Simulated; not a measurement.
# AlH₄+ (singlet): from Hartree-Fock to the top rungs at scale of all distances = 2.358, cc-pVDZ, part 2 of 2

Gaussian basis; cc-pVDZ, core rule «outside noble gas», up to 5 orbitals frozen. Earlier steps stand in the parts before.

### Step 9. CASSCF and MRCISD+Q, 2 electrons in 2 orbitals

Input file in.yaml:

```yaml
crystal:
  periodic: [false, false, false]
  atoms:
    - {symbol: Al, position_ang: [0.000000, 0.000000, -0.279704]}
    - {symbol: H, position_ang: [0.000000, -0.907340, 4.533092]}
    - {symbol: H, position_ang: [0.000000, 0.907344, 4.533091]}
    - {symbol: H, position_ang: [0.000000, 3.624092, -0.789391]}
    - {symbol: H, position_ang: [0.000000, -3.624093, -0.789388]}
basis:
  gaussian: {orbitals: cc-pVDZ}
total_charge: 1
correlation: {method: fic_mrcisd_q, electrons: outside_noble_gas, active_space: {window: {electrons: 2, orbitals: 2}}}
```

Started as:

```sh
$ dft run in.yaml --threads 1 --pin off --events-out ev --progress --plain --max-ram 2393MiB
```

What it wrote, cut to the lines that bear on the results:

```text
Functional definition: HF
  name "HF"
  cite "Fock, Z. Phys. 61, 126 (1930) doi:10.1007/BF01340294"
  parent pbe
[...]
354 factors; integrals over basis functions are off by at most 1.2e-3 eV
[...]
mean field -6622.99555451 eV, -243.3905974005 hartree, gradient 1.8e-6 eV, S^2 0.000000; 6 other end points of the search recorded, 0 dependent functions left out; unrestricted orbitals would lower it
[...]
contracted CI cycle   5: correlation -2.97736584 eV, -0.1094161763 hartree, residual 6.41e-2 eV
contracted CI cycle   6: correlation -2.97746473 eV, -0.1094198107 hartree, residual 1.43e-2 eV
contracted CI cycle   7: correlation -2.97746991 eV, -0.1094200009 hartree, residual 4.41e-3 eV
contracted CI cycle   8: correlation -2.97747043 eV, -0.1094200202 hartree, residual 1.09e-3 eV
state -6629.17817885 eV, -243.6178046544 hartree; corrected -6632.80580133 eV, -243.7511173217 hartree
Total energy: -6632.80580133 eV, -243.7511173217 hartree
```

Wall time 0.48 s (1 thread of Arm Neoverse V2, shared host).

From the report: 2 determinants; active occupations 1.02, 0.98.

### Step 10. CASSCF and NEVPT2, 2 electrons in 2 orbitals

in.yaml, as its differences from that of step 9:

```diff
@@ -11,2 +11,2 @@
 total_charge: 1
-correlation: {method: fic_mrcisd_q, electrons: outside_noble_gas, active_space: {window: {electrons: 2, orbitals: 2}}}
+correlation: {method: sc_nevpt2, electrons: outside_noble_gas, active_space: {window: {electrons: 2, orbitals: 2}}}
```

Same command.

What it wrote, cut to the lines that bear on the results:

```text
Functional definition: HF
  name "HF"
  cite "Fock, Z. Phys. 61, 126 (1930) doi:10.1007/BF01340294"
  parent pbe
[...]
354 factors; integrals over basis functions are off by at most 1.2e-3 eV
[...]
mean field -6622.99555451 eV, -243.3905974005 hartree, gradient 1.8e-6 eV, S^2 0.000000; 6 other end points of the search recorded, 0 dependent functions left out; unrestricted orbitals would lower it
reference -6622.99555451 eV, -243.3905974005 hartree; 8, 8 occupied and 30, 30 virtual orbitals, 354 factors
state -6629.17817885 eV, -243.6178046544 hartree
state -6629.17817885 eV, -243.6178046544 hartree; corrected -6631.03612026 eV, -243.6860827419 hartree
Total energy: -6631.03612026 eV, -243.6860827419 hartree
```

Wall time 0.39 s (1 thread of Arm Neoverse V2, shared host).

From the report: 2 determinants; active occupations 1.02, 0.98.

### Step 11. CASSCF and MRCISD+Q, 6 electrons in 8 orbitals

in.yaml, as its differences from that of step 10:

```diff
@@ -11,2 +11,2 @@
 total_charge: 1
-correlation: {method: sc_nevpt2, electrons: outside_noble_gas, active_space: {window: {electrons: 2, orbitals: 2}}}
+correlation: {method: fic_mrcisd_q, electrons: outside_noble_gas, active_space: {window: {electrons: 6, orbitals: 8}, shells: [{species: Al, l: s, shell: 3}, {species: Al, l: p, shell: 3}, {species: H, l: s, shell: 1}]}}
```

The command is unchanged.

What it wrote, cut to the lines that bear on the results:

```text
Functional definition: HF
  name "HF"
  cite "Fock, Z. Phys. 61, 126 (1930) doi:10.1007/BF01340294"
  parent pbe
[...]
612 factors; integrals over basis functions are off by at most 2.3e-7 eV
[...]
mean field -6622.99552890 eV, -243.3905964595 hartree, gradient 2.7e-6 eV, S^2 0.000000; 6 other end points of the search recorded, 0 dependent functions left out; unrestricted orbitals would lower it
[...]
contracted CI cycle   4: correlation -0.11247551 eV, -0.0041333988 hartree, residual 1.20e-2 eV
contracted CI cycle   5: correlation -0.11247834 eV, -0.0041335026 hartree, residual 2.91e-3 eV
contracted CI cycle   6: correlation -0.11247851 eV, -0.0041335091 hartree, residual 4.38e-4 eV
state -6632.29271355 eV, -243.7322616934 hartree; corrected -6632.40546888 eV, -243.7364053756 hartree
Total energy: -6632.40546888 eV, -243.7364053756 hartree
Checks for a lower state left out: starts, orbital_swaps
```

It took 2.2 s on 1 thread of Arm Neoverse V2, shared host.

From the report: 842 determinants; active occupations 1.88, 1.66, 1.01, 0.99, 0.34, 0.04, 0.04, 0.04.

### Step 12. CASSCF and NEVPT2, 6 electrons in 8 orbitals

in.yaml, as its differences from that of step 11:

```diff
@@ -11,2 +11,2 @@
 total_charge: 1
-correlation: {method: fic_mrcisd_q, electrons: outside_noble_gas, active_space: {window: {electrons: 6, orbitals: 8}, shells: [{species: Al, l: s, shell: 3}, {species: Al, l: p, shell: 3}, {species: H, l: s, shell: 1}]}}
+correlation: {method: sc_nevpt2, electrons: outside_noble_gas, active_space: {window: {electrons: 6, orbitals: 8}, shells: [{species: Al, l: s, shell: 3}, {species: Al, l: p, shell: 3}, {species: H, l: s, shell: 1}]}}
```

Launched as before.

What it wrote, cut to the lines that bear on the results:

```text
Functional definition: HF
  name "HF"
  cite "Fock, Z. Phys. 61, 126 (1930) doi:10.1007/BF01340294"
  parent pbe
[...]
612 factors; integrals over basis functions are off by at most 2.3e-7 eV
[...]
mean field -6622.99552890 eV, -243.3905964595 hartree, gradient 2.7e-6 eV, S^2 0.000000; 6 other end points of the search recorded, 0 dependent functions left out; unrestricted orbitals would lower it
reference -6622.99552890 eV, -243.3905964595 hartree; 8, 8 occupied and 30, 30 virtual orbitals, 612 factors
state -6632.29271355 eV, -243.7322616934 hartree
state -6632.29271355 eV, -243.7322616934 hartree; corrected -6632.37068844 eV, -243.7351272180 hartree
Total energy: -6632.37068844 eV, -243.7351272180 hartree
Checks for a lower state left out: starts, orbital_swaps
```

It took 1.5 s on 1 thread of Arm Neoverse V2, shared host.

From the report: 842 determinants; active occupations 1.88, 1.66, 1.01, 0.99, 0.34, 0.04, 0.04, 0.04.

### Step 13. Full CI

in.yaml, as its differences from that of step 12:

```diff
@@ -11,2 +11,2 @@
 total_charge: 1
-correlation: {method: sc_nevpt2, electrons: outside_noble_gas, active_space: {window: {electrons: 6, orbitals: 8}, shells: [{species: Al, l: s, shell: 3}, {species: Al, l: p, shell: 3}, {species: H, l: s, shell: 1}]}}
+correlation: {method: fci, electrons: outside_noble_gas}
```

Launched as before.

What it wrote, cut to the lines that bear on the results:

```text
Functional definition: HF
  name "HF"
  cite "Fock, Z. Phys. 61, 126 (1930) doi:10.1007/BF01340294"
  parent pbe
[...]
612 factors; integrals over basis functions are off by at most 2.3e-7 eV
[...]
mean field -6622.99552890 eV, -243.3905964595 hartree, gradient 2.7e-6 eV, S^2 0.000000; 6 other end points of the search recorded, 0 dependent functions left out; unrestricted orbitals would lower it
[...]
reference -6622.99552890 eV, -243.3905964595 hartree; 3, 3 occupied and 30, 30 virtual orbitals, 612 factors
state -6632.40931523 eV, -243.7365467264 hartree
5 core orbitals not correlated: weight in the atoms' cores, before any rotation towards them, 1.000 or more for the frozen orbitals, at most 0.000 for the correlated occupied ones
state -6632.40929952 eV, -243.7365461490 hartree
Total energy: -6632.40931523 eV, -243.7365467264 hartree
```

Run time: 50 s. Hardware: 1 thread of Arm Neoverse V2, shared host; peak memory 0.73 GiB.

From the report: 7,516,932 determinants, symmetry A1.

### Step 14. Natural occupations

Natural occupations of the FCI state about the gap (report; correlated orbitals 1 to 10): 1.887, 1.677, 1.018, 0.982, 0.321, 0.037, 0.037, 0.036, 0.001, 0.001. The count of effectively unpaired electrons, Σ n²(2 − n)², is 2.64; a single determinant of this spin has 0.

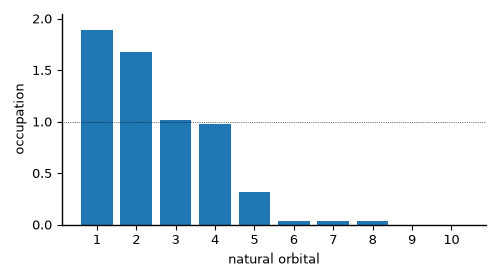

Natural occupations of the FCI state.

### Step 15. Misses and costs

The yardstick is full CI for this spin, exact in this basis with these frozen cores. Rows without a time come out of other runs: HF, MP2 and CCSD of CCSD(T), CCSDT of CCSDT(Q), CASSCF and MRCISD of the multireference runs. The times of RCCSD(T), UCCSD(T) include forces.

Differences are taken before rounding.

| method | energy from the lowest RHF (meV) | from FCI (meV) | time |
| --- | --- | --- | --- |
| UHF | -7723.1 | +1690.6 |  |
| RMP2 | -12262.1 | -2848.4 |  |
| UMP2 | -8488.8 | +925.0 |  |
| CISD | -7286.3 | +2127.5 | 0.69 s |
| RCCSD | -9405.4 | +8.4 |  |
| UCCSD | -9411.9 | +1.8 |  |
| RCCSD(T) | -9426.5 | -12.7 | 1.4 s |
| UCCSD(T) | -9413.0 | +0.8 | 3.2 s |
| BCCD(T) | -9423.9 | -10.2 | 1.1 s |
| RCCSDT | -9414.0 | -0.2 |  |
| UCCSDT | -9413.5 | +0.3 |  |
| RCCSDT(Q) | -9413.4 | +0.4 | 2.6 s |
| UCCSDT(Q) | -9413.6 | +0.2 | 23 s |
| CASSCF pair | -6182.6 | +3231.1 |  |
| NEVPT2 pair | -8040.6 | +1373.2 | 0.39 s |
| MRCISD pair | -9160.1 | +253.7 |  |
| MRCISD+Q pair | -9810.2 | -396.5 | 0.48 s |
| CASSCF valence | -9297.2 | +116.6 |  |
| NEVPT2 valence | -9375.1 | +38.6 | 1.5 s |
| MRCISD valence | -9409.6 | +4.1 |  |
| MRCISD+Q valence | -9409.9 | +3.8 | 2.2 s |
| FCI | -9413.8 | 0 | 50 s |

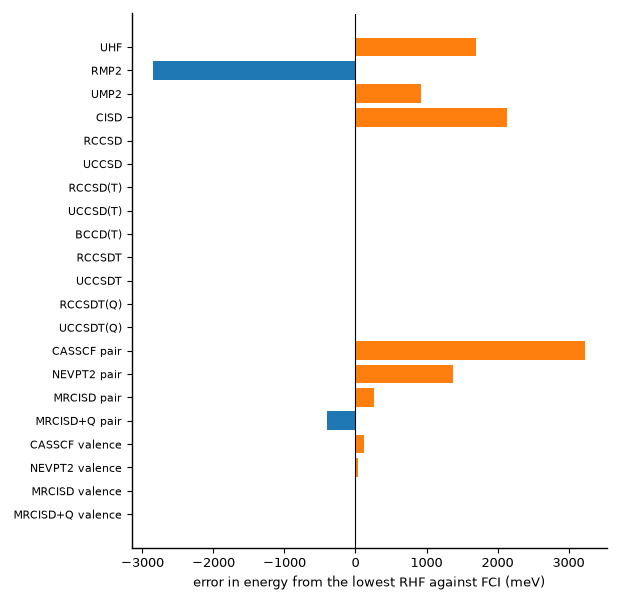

How far each level lands from FCI.

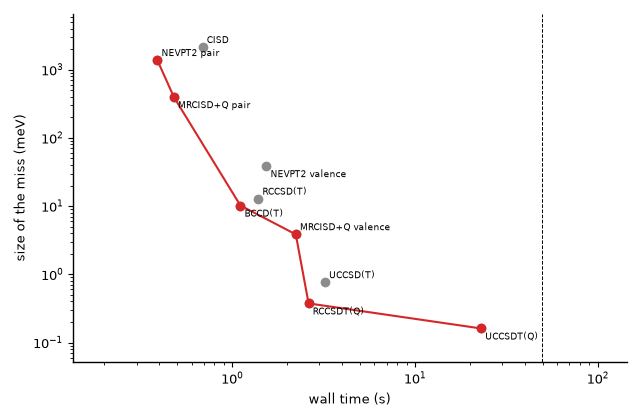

Accuracy for the time spent; red marks the levels that beat every quicker one drawn (of those quicker than the yardstick), and the dashed line is the time of FCI. Times are from a shared host.

Left out of the table: RHF (another determinant or state than the rows shown).

The program flags RCCSD(T), UCCSD(T), BCCD(T), RCCSDT(Q), UCCSDT(Q) as in doubt (see the logs), so those rows may rest on another solution; read them beside their warnings.

### Step 16. Summary of results

What follows sums up all 2 parts.

| quantity | value |
| --- | --- |
| FCI below the RHF energy | -9.4138 eV |
| RMP2 from FCI | -2848.4 meV |
| UMP2 from FCI | +925.0 meV |
| RCCSD from FCI | +8.4 meV |
| RCCSD(T) from FCI | -12.7 meV |
| UCCSD(T) from FCI | +0.8 meV |
| RCCSDT(Q) from FCI | +0.4 meV |
| UCCSDT(Q) from FCI | +0.2 meV |
| NEVPT2 pair from FCI | +1373.2 meV |
| MRCISD+Q pair from FCI | -396.5 meV |
| NEVPT2 valence from FCI | +38.6 meV |
| levels within 1 kcal/mol (43 meV) | RCCSD, UCCSD, RCCSD(T), UCCSD(T), BCCD(T), RCCSDT, UCCSDT, RCCSDT(Q), UCCSDT(Q), NEVPT2 valence, MRCISD valence, MRCISD+Q valence |
| T1 diagnostic | 0.062 |
| effectively unpaired electrons | 2.64 |

**Reading.** RCCSD(T) lands -12.7 meV from the yardstick (0.1 % of the correlation energy). RMP2, RCCSD(T), BCCD(T), MRCISD+Q pair fall below full CI, which methods that aren't variational can do. The occupations show strong static correlation (2.6 unpaired electrons where one determinant has 0). Coupled cluster on one determinant still stays close here. Of the multireference levels listed MRCISD+Q valence comes nearest in total energy (+3.8 meV), which doesn't show that its space is the better one. Coupled cluster took another determinant than the lowest Hartree-Fock one. These misses are within one basis, not against nature.

UCCSDT(Q) reaches 0.2 meV from the reference in 23 s, where FCI took 50 s; the quickest level in the cost chart, NEVPT2 pair, takes 0.39 s and misses by 1373.2 meV.
